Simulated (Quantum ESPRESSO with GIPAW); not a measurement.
## Solid-state NMR of ScF3 by GIPAW

Aim: the magnetic shielding of every site in ScF3.

**The experiment.** The 19F shift is -36 ppm against CFCl3, in “NMR parameters in alkali, alkaline earth and rare earth fluorides from first principle calculations” (2011; arXiv:1105.1645).

Method: DFT, PBEsol, plane-wave PAW (pslibrary 1.0.0 recipes), scalar-relativistic, GIPAW; a patched development version of the program, in Quantum ESPRESSO with GIPAW 8.0dev (patched build).

### 1. Starting point

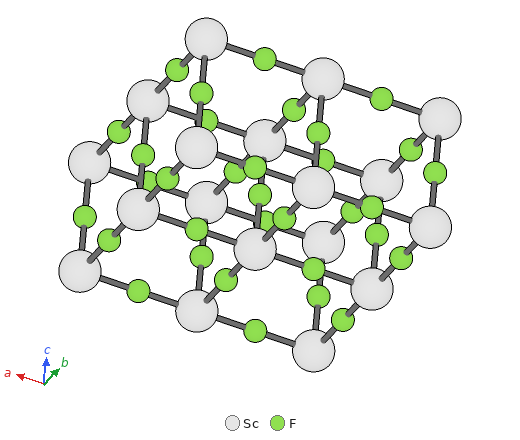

Start, viewed from a free direction; scandium white, fluorine green. 2×2×1 cells are drawn. Some periodic images of atoms are drawn too.

The cell is an entry of the Crystallography Open Database.

A relaxation of the atoms beforehand (Quantum ESPRESSO with GIPAW) moved none by more than 0.003 Å.

### 2. The SCF step

The shielding is a linear response of the occupied states, which this run provides. It is converged far beyond what an energy needs, since the response uses the wavefunctions themselves. No empty states are asked for: the response is solved without them. The mesh has a spacing of 0.40 Å⁻¹ at most. The PAW files were made with ld1.x from the pslibrary 1.0.0 recipes, with GIPAW reconstruction switched on (the recipe of F slightly mended, as the packaged one fails to give a sound file).

Input file scf.in:

```
&control
  calculation = 'scf'
  prefix = 'x'
  outdir = './tmp/'
  pseudo_dir = './'
/
&system
  ibrav = 0
  nat = 4
  ntyp = 2
  ecutwfc = 60
  ecutrho = 410
  nbnd = 16
/
&electrons
  conv_thr = 1.0d-10
  mixing_beta = 0.7
  electron_maxstep = 100
/
ATOMIC_SPECIES
  Sc 44.956 Sc.pbesol-spn-kjpaw_psl.1.0.0-gipaw.UPF
  F 18.998 F.pbesol-n-kjpaw_psl.1.0.0-gipaw.UPF
CELL_PARAMETERS angstrom
  4.01245000 0.00000000 0.00000000
  0.00000000 4.01245000 0.00000000
  0.00000000 0.00000000 4.01245000
ATOMIC_POSITIONS crystal
  Sc 0.00000000 0.00000000 0.00000000
  F 0.00000000 0.00000000 0.50000000
  F 0.00000000 0.50000000 0.00000000
  F 0.50000000 0.00000000 0.00000000
K_POINTS automatic
  4 4 4 1 1 1
```

Started as:

```
mpirun -np 4 pw.x -nk 4 -in scf.in > scf.out
```

Log:

```text
using ibrav=0 with symmetry is DISCOURAGED, use correct ibrav instead

     bravais-lattice index     =            0
     lattice parameter (alat)  =       7.5824  a.u.
     unit-cell volume          =     435.9388 (a.u.)^3
     number of atoms/cell      =            4
     number of atomic types    =            2
     number of electrons       =        32.00
     number of Kohn-Sham states=           16
     kinetic-energy cutoff     =      60.0000  Ry
     charge density cutoff     =     410.0000  Ry
     scf convergence threshold =      1.0E-10
     mixing beta               =       0.7000
     number of iterations used =            8  plain     mixing
     Exchange-correlation= SLA-PW-PSX-PSC
                           (   1   4  10   8   0   0   0)
[...]
Sc               11.00    44.95600     Sc( 1.00)
     F                 7.00    18.99800     F ( 1.00)

     48 Sym. Ops., with inversion, found
[...]
number of k points=     4
[...]
Dense  grid:    61349 G-vectors     FFT dimensions: (  50,  50,  50)

     Smooth grid:    27369 G-vectors     FFT dimensions: (  40,  40,  40)

     Check: negative core charge=   -0.000007

     Initial potential from superposition of free atoms

     starting charge      31.9976, renormalised to      32.0000
     Starting wfcs are   22 randomized atomic wfcs

     Self-consistent Calculation

     iteration #  1     ecut=    60.00 Ry     beta= 0.70
     Davidson diagonalization with overlap
     ethr =  1.00E-02,  avg # of iterations =  1.0

     total energy              =    -331.79211820 Ry
     estimated scf accuracy    <       0.61505428 Ry

     iteration #  2     ecut=    60.00 Ry     beta= 0.70
     Davidson diagonalization with overlap
     ethr =  1.92E-03,  avg # of iterations =  6.2

     total energy              =    -331.99022795 Ry
     estimated scf accuracy    <       0.67929830 Ry

     iteration #  3     ecut=    60.00 Ry     beta= 0.70
     Davidson diagonalization with overlap
     ethr =  1.92E-03,  avg # of iterations =  2.0

     total energy              =    -332.06031940 Ry
     estimated scf accuracy    <       0.05387607 Ry

[...]
total energy              =    -332.12470572 Ry
[...]
iteration # 18     ecut=    60.00 Ry     beta= 0.70
     Davidson diagonalization with overlap
     ethr =  1.13E-11,  avg # of iterations =  3.5

     total energy              =    -332.12470572 Ry
     estimated scf accuracy    <          1.1E-09 Ry

     iteration # 19     ecut=    60.00 Ry     beta= 0.70
     Davidson diagonalization with overlap
     ethr =  3.58E-12,  avg # of iterations =  6.2

     End of self-consistent calculation
     [one-electron energies left out]

!    total energy              =    -332.12470572 Ry
     total all-electron energy =     -2124.932392 Ry
     estimated scf accuracy    <          2.7E-11 Ry

     The total energy is the sum of the following terms:
     one-electron contribution =    -160.89350359 Ry
     hartree contribution      =      93.96686977 Ry
     xc contribution           =     -45.72830325 Ry
     ewald contribution        =    -128.71567231 Ry
     one-center paw contrib.   =     -90.75409633 Ry

     convergence has been achieved in  19 iterations
[...]
JOB DONE.
```

The job ended after 12 s (4 MPI ranks of Arm Neoverse V1, shared host; peak memory 0.57 GiB; 48 s of CPU time).

It converged in 19 cycles to an estimated accuracy of 3e-11 Ry, on 4 irreducible k-points.

### 3. Magnetic response

The job finds the current that a weak uniform field induces (applied as a long wave, q_gipaw) and the field that this current makes at each nucleus. On atoms with p or d valence electrons much of the paramagnetic part arises close to the nucleus, where the PAW partial waves rebuild the true states. pawproj makes the reconstruction use the PAW data sets' own projectors.

Input file nmr.in:

```
&inputgipaw
  job = 'nmr'
  prefix = 'x'
  tmp_dir = './tmp/'
  restart_mode = 'from_scratch'
  verbosity = 'low'
  q_gipaw = 0.01
  spline_ps = .true.
  conv_threshold = 1.0d-11
  use_nmr_macroscopic_shape = .false.
  pawproj(1) = .true.
  pawproj(2) = .true.
/
```

Started as:

```
mpirun -np 4 gipaw.x -in nmr.in > nmr.out
```

Log:

```text
[banner, memory and clock lines left out]
[a note of our patched build left out]

     Parallelizing q-star over 1 images

     IMPORTANT: XC functional enforced from input :
     Exchange-correlation= PBESOL
                           (   1   4  10   8   0   0   0)
     Any further DFT definition will be discarded
     Please, verify this is what you really want

     Check: negative core charge=   -0.000007
[...]
alpha_pv=     91.2201 eV

     spline_ps is .false., expect some extrapolation errors

     q-space interpolation up to    72.00 Rydberg

     GIPAW job: nmr
     NMR macroscopic correction: no
[...]
Computing the magnetic susceptibility     isolve=0    ethr=  0.1000E-10
     Starting from scratch
     k-point #    1 of     4      pool #  1    cpu time:       0.8
[...]
End of magnetic susceptibility calculation

     f-sum rule (1st term):
           -28.5760          0.0000          0.0000
             0.0000        -28.5760          0.0000
             0.0000          0.0000        -28.5760

     f-sum rule (2nd term):
            -1.4413          0.0000          0.0000
             0.0000         -1.4413          0.0000
             0.0000          0.0000         -1.4413

     f-sum rule (should be   -30.0276):
           -30.0173          0.0000          0.0000
             0.0000        -30.0173          0.0000
             0.0000          0.0000        -30.0173

[... susceptibilities left out ...]
     Contributions to the NMR chemical shifts: -------------------------------

     Macroscopic shape contribution in ppm:                    0.00
             0.0000          0.0000          0.0000
             0.0000          0.0000          0.0000
             0.0000          0.0000          0.0000

     Core contribution in ppm:

     Atom  1  Sc  pos: (  0.000000  0.000000  0.000000)  core sigma:        1336.06
     Atom  2  F   pos: (  0.000000  0.000000  0.500000)  core sigma:         305.83
     Atom  3  F   pos: (  0.000000  0.500000  0.000000)  core sigma:         305.83
     Atom  4  F   pos: (  0.500000  0.000000  0.000000)  core sigma:         305.83

     Bare contribution in ppm:

     Atom  1  Sc  pos: (  0.000000  0.000000  0.000000)  bare sigma:          28.34
[...]
Atom  2  F   pos: (  0.000000  0.000000  0.500000)  bare sigma:          52.27
[...]
Atom  3  F   pos: (  0.000000  0.500000  0.000000)  bare sigma:          52.27
[...]
Atom  4  F   pos: (  0.500000  0.000000  0.000000)  bare sigma:          52.27
[...]
Diamagnetic contribution in ppm:

     Atom  1  Sc  pos: (  0.000000  0.000000  0.000000)  dia sigma:          -9.59
[...]
Atom  2  F   pos: (  0.000000  0.000000  0.500000)  dia sigma:          43.30
[...]
Atom  3  F   pos: (  0.000000  0.500000  0.000000)  dia sigma:          43.30
[...]
Atom  4  F   pos: (  0.500000  0.000000  0.000000)  dia sigma:          43.30
[...]
Paramagnetic contribution in ppm:

     Atom  1  Sc  pos: (  0.000000  0.000000  0.000000)  para sigma:        -131.34
[...]
Atom  2  F   pos: (  0.000000  0.000000  0.500000)  para sigma:           1.18
[...]
Atom  3  F   pos: (  0.000000  0.500000  0.000000)  para sigma:           1.18
[...]
Atom  4  F   pos: (  0.500000  0.000000  0.000000)  para sigma:           1.18
[...]
Paramagnetic US occ-occ contribution in ppm:

     Atom  1  Sc  pos: (  0.000000  0.000000  0.000000)  para_oo sigma:          -7.65
[...]
Atom  2  F   pos: (  0.000000  0.000000  0.500000)  para_oo sigma:           4.62
[...]
Atom  3  F   pos: (  0.000000  0.500000  0.000000)  para_oo sigma:           4.62
[...]
Atom  4  F   pos: (  0.500000  0.000000  0.000000)  para_oo sigma:           4.62
[...]
Paramagnetic US L_R Q_R contribution in ppm:

     Atom  1  Sc  pos: (  0.000000  0.000000  0.000000)  para_lq sigma:        -379.14
[...]
Atom  2  F   pos: (  0.000000  0.000000  0.500000)  para_lq sigma:        -323.05
[...]
Atom  3  F   pos: (  0.000000  0.500000  0.000000)  para_lq sigma:        -323.05
[...]
Atom  4  F   pos: (  0.500000  0.000000  0.000000)  para_lq sigma:        -323.05
[...]
Total NMR chemical shifts in ppm: ---------------------------------------
     (adopting the Simpson convention for anisotropy and asymmetry)-----------

     Atom  1  Sc  pos: (  0.000000  0.000000  0.000000)  Total sigma:         836.68
           836.6849          0.0000          0.0000
            -0.0000        836.6849          0.0000
             0.0000          0.0000        836.6849

     Sc      1    anisotropy:      0.00    eta:    0.0000
[...]
Atom  2  F   pos: (  0.000000  0.000000  0.500000)  Total sigma:          84.15
           -68.2742          0.0000         -0.0000
             0.0000        -68.2742          0.0000
            -0.0000         -0.0000        389.0121

     F       2    anisotropy:    457.29    eta:    0.0000
[...]
Atom  3  F   pos: (  0.000000  0.500000  0.000000)  Total sigma:          84.15
[... its tensor is left out ...]
     Atom  4  F   pos: (  0.500000  0.000000  0.000000)  Total sigma:          84.15
[... its tensor is left out ...]
```

Wall time 31 s (4 MPI ranks); peak memory 0.36 GiB; 2 min of CPU time.

The f-sum rule is met to 0.010 of 30.0 (0.03 %). Converged shieldings require that this miss be small, but a small miss does not prove them.

From the symmetric part of each tensor, with principal values σ11 ≤ σ22 ≤ σ33: σ_iso is their mean, the span is σ33 − σ11 and the skew 3(σ_iso − σ22)/span. (gipaw.x prints an anisotropy in another convention.)

| site | atom no. | atoms in cell | σ_iso (ppm) | span (ppm) | skew |
| --- | --- | --- | --- | --- | --- |
| Sc | 1 | 1 | 837 | 0 | - |
| F | 2 | 3 | 84.2 | 457.3 | 1.00 |

The macroscopic shape term is switched off. For a spherical sample the valence susceptibility of this run would add about 5 ppm to every site, a rough estimate, since the susceptibility converges slowly and lacks part of the PAW terms. Differences within the crystal don't depend on it, but shieldings of different compounds can't be compared to better than a few ppm without it.

Sc sits on cubic site symmetry, where the tensor must be isotropic. An axis of order three or more runs through F, so two principal values coincide and the skew is ±1. In this run the largest span is that of F (site symmetry 4/mmm), with principal values -68.3, -68.3 and 389.0 ppm.

### 4. Sites, surroundings and shifts

Covalently bonded atoms count as neighbours within 1.18 times the sum of their radii. Otherwise a cation's neighbours lie within 1.2 times its shortest bond (1.3 for large cations, each anion's radius taken off where they differ), and an anion's are the cations that count it.

| site | atom no. | atoms in cell | surroundings | bonds (Å) | σ_iso (ppm) |
| --- | --- | --- | --- | --- | --- |
| Sc | 1 | 1 | ScF6 | 2.006 | 837 |
| F | 2 | 3 | bound to Sc2 | 2.006 | 84.2 |

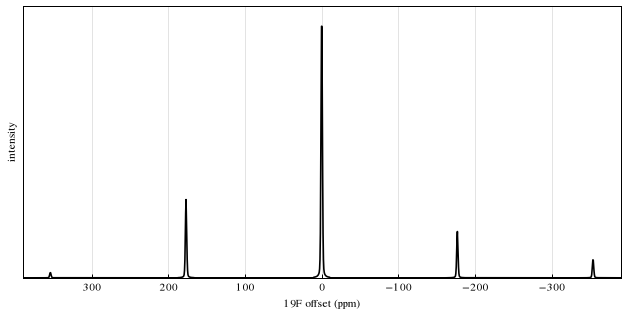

Simulated spectrum: 19F MAS at 100 kHz, 14.1 T (565.1 MHz), lines broadened by 2 ppm; the axis counts ppm from the isotropic position of F, as −Δσ; rigid lattice, with dipolar and J couplings left out. Lines over 1.5 % of the strongest (ppm: area): 353.9: 0.02, 177.0: 0.29, 0.0: 1.00, -177.0: 0.17, -353.9: 0.07. Spinning sidebands lie 177.0 ppm apart.

### 5. Cost against result

Each row names what was changed: another mesh tests the sampling of the zone; another functional shows how far the paramagnetic term hangs on the exchange-correlation form; another cutoff tests the basis.

Changes of σ_iso (ppm) against the run above (PBEsol, cutoffs 60 and 410 Ry, mesh 4×4×4, 2.8 min). Times are CPU times of pw.x and gipaw.x together, on 4 MPI ranks of Arm Neoverse V1, shared host; on a shared host they are rough. A run is marked as doubtful where the f-sum miss passes 0.015 electrons, or that much for each three atoms in larger cells (with Tl, Pb, Hg, Bi or Sn a third of that, or a mesh spacing over 0.26 Å⁻¹), or where the susceptibility is unphysically large.

| run | CPU time | f-sum miss | Sc | F |
| --- | --- | --- | --- | --- |
| mesh 5×5×5 | 6.2 min | 0.0070 | +2.1 | +0.8 |
| LDA | 2.9 min | 0.011 | -20.8 | -13.1 |
| cutoffs 40 and 410 Ry (marked) | 94 s | 0.084 | -0.3 | +0.1 |
| mesh 3×3×3 (marked) | 3 min | 0.11 | -11.5 | -5.4 |
| Wu-Cohen | 3.6 min | 0.011 | -2.6 | -0.8 |

The largest move is -20.8 ppm, on Sc, from LDA.

### 6. A run with a fault

For contrast, the same job on a spoilt input.

Edit scf.in of step 2 so:

```diff
@@ -10,4 +10,4 @@
   ntyp = 2
-  ecutwfc = 60
-  ecutrho = 410
+  ecutwfc = 35
+  ecutrho = 70
   nbnd = 16
```

Started as:

```
mpirun -np 4 pw.x -nk 4 -in scf.in > scf.out
```

This SCF reached its threshold; then the response:

nmr.in is that of step 3.

Started as:

```
mpirun -np 4 gipaw.x -in nmr.in > nmr.out
```

Log:

```text
[banner, memory and clock lines left out]
[a note of our patched build left out]

     Parallelizing q-star over 1 images

     IMPORTANT: XC functional enforced from input :
     Exchange-correlation= PBESOL
                           (   1   4  10   8   0   0   0)
     Any further DFT definition will be discarded
     Please, verify this is what you really want

     Check: negative core charge=   -0.002290

     negative rho (up, down):  3.021E-02 0.000E+00
[...]
alpha_pv=     91.9047 eV

     spline_ps is .false., expect some extrapolation errors

     q-space interpolation up to    42.00 Rydberg

     GIPAW job: nmr
     NMR macroscopic correction: no
[...]
Computing the magnetic susceptibility     isolve=0    ethr=  0.1000E-10
     Starting from scratch
     k-point #    1 of     4      pool #  1    cpu time:       0.5
[...]
End of magnetic susceptibility calculation

     f-sum rule (1st term):
           -28.4465          0.0000          0.0000
             0.0000        -28.4465          0.0000
[...]
Paramagnetic US L_R Q_R contribution in ppm:

     Atom  1  Sc  pos: (  0.000000  0.000000  0.000000)  para_lq sigma:        -324.86
[...]
Atom  2  F   pos: (  0.000000  0.000000  0.500000)  para_lq sigma:        -304.89
[...]
Atom  3  F   pos: (  0.000000  0.500000  0.000000)  para_lq sigma:        -304.89
[...]
Atom  4  F   pos: (  0.500000  0.000000  0.000000)  para_lq sigma:        -304.89
[...]
Total NMR chemical shifts in ppm: ---------------------------------------
     (adopting the Simpson convention for anisotropy and asymmetry)-----------

     Atom  1  Sc  pos: (  0.000000  0.000000  0.000000)  Total sigma:         851.90
[...]
Sc      1    anisotropy:      0.00    eta:    0.0000
[...]
Atom  2  F   pos: (  0.000000  0.000000  0.500000)  Total sigma:         100.13
[...]
F       2    anisotropy:    422.11    eta:    0.0000
[...]
Atom  3  F   pos: (  0.000000  0.500000  0.000000)  Total sigma:         100.13
[...]
Atom  4  F   pos: (  0.500000  0.000000  0.000000)  Total sigma:         100.13
[...]
```

Run time: 11 s. Hardware: 4 MPI ranks; peak memory 0.23 GiB.

The run ends without an error, but the fault (a lowered wave cutoff with a density cutoff of only 2 times it) moves σ_iso of F by +16.0 ppm (both without the shape term); the f-sum rule is missed by 0.20 electrons. Its numbers are not to be used. The smooth density needs four times the wave cutoff, and augmentation charges more.

### 7. Comparison with the measured values

Without a fitted line the measured shift still tests the calculation: for an exact theory σ + δ is one number for all compounds of a nucleus, up to the shape term, which is left out of σ and differs by some ppm between compounds.

| nucleus, site | σ_iso (ppm) | measured δ (ppm) | σ + δ (ppm) | σ + δ of other compounds, same level |
| --- | --- | --- | --- | --- |
| 19F, F | 84.2 | -36 | 48.2 | CaF2 95.3 |

### 8. Results

- 19F shielding without shape term: 84.2 ppm
- 45Sc shielding without shape term: 837 ppm

**Reading.** 19F has one site (bound to Sc2), with isotropic shielding 84.2 ppm (shape term left out). A shift needs a reference, δ = σ_ref − σ, fixed on measured compounds; for 19F of this kind at this level too few were at hand, or they scattered too widely about a line, so none is given. For 19F, σ + δ is 48.2 ppm here and 95.3 ppm in CaF2: with that reference and slope one the shift would be off by +47.1 ppm. Going to mesh 5×5×5 changes no isotropic shielding by more than 2.2 ppm, a first measure of the error left in that respect. A higher cutoff was not carried through on these files. The largest change with the functional is 20.8 ppm in absolute shielding; part of that drops out once each functional has its own reference line. Semilocal functionals place the empty 3d states of Sc too low, which is known to deshield neighbouring F too much. This build of gipaw.x prints that it is not audited and that its numbers are no references by themselves. It also reports spline_ps as false although the input sets it; why was not traced.

[Banner, clock, file and message-heading lines were taken out of the pw.x and gipaw.x logs.]

[Logs are printed without paths, hosts, clocks, repeated set-up lines and the standing remarks that a program may print on its own settings, such as how far it seeks lower states.]

[Hosts, paths, dates, database ids (printed as entryN), source tags and the programs' standing remarks are cut or masked in the printed files.]

[Where no reference line passes its bar on scatter, no shift is given, so a measured shift of this compound may stand uncompared.]
